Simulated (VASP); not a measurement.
# Si: electron bands under strain

Si in the cubic space group Fd3̄m, with a = 5.427 Å. An LDA calculation by VASP (10 × 10 × 10 k-points). Changes of the cell edges count from the unstrained cell. Each panel has its zero at its own valence-band top.

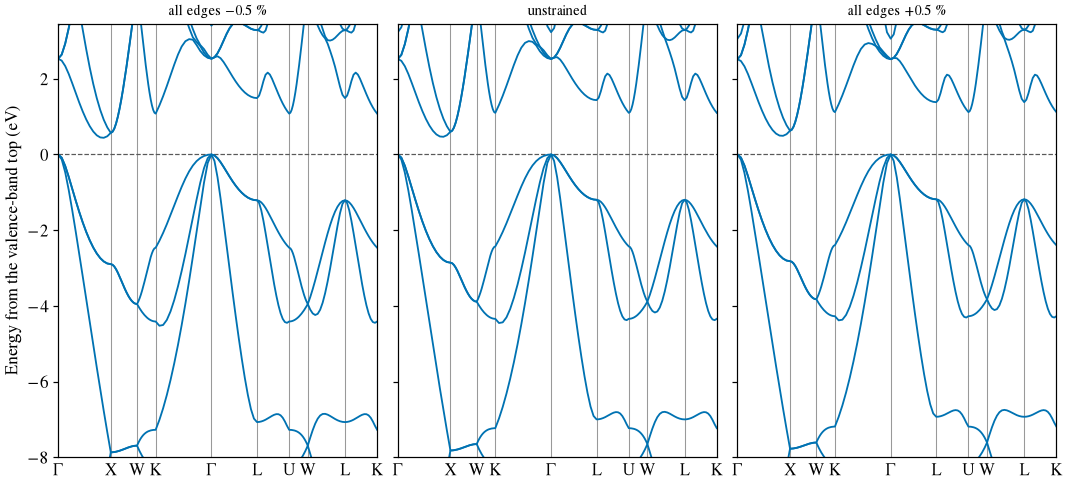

```
            cell  gap on the path (eV)  smallest vertical gap (eV)  valence top                               conduction bottom
all edges −0.5 %                  0.44                        2.53            Γ  between X and Γ (about 13 % of the way from X)
      unstrained                  0.47                        2.53            Γ  between X and Γ (about 13 % of the way from X)
all edges +0.5 %                  0.49                        2.52            Γ  between X and Γ (about 13 % of the way from X)
```

The gap on this path is largest at all edges +0.5 %, 0.49 eV, and smallest at all edges −0.5 %, 0.44 eV. Gaps from LDA tend to fall short of measured ones, often by a third or more.

The crystal structure behind this run, an ordinary form of Si, was measured under non-ambient conditions.

Wall times of the underlying runs (VASP, SCF and bands, LDA, Si, 2 atoms, k-mesh 10×10×10, cutoff 400 eV): 3 runs, 6.6 to 7 s each, on 4 MPI ranks of Intel Xeon 6975P-C (Granite Rapids), shared host.
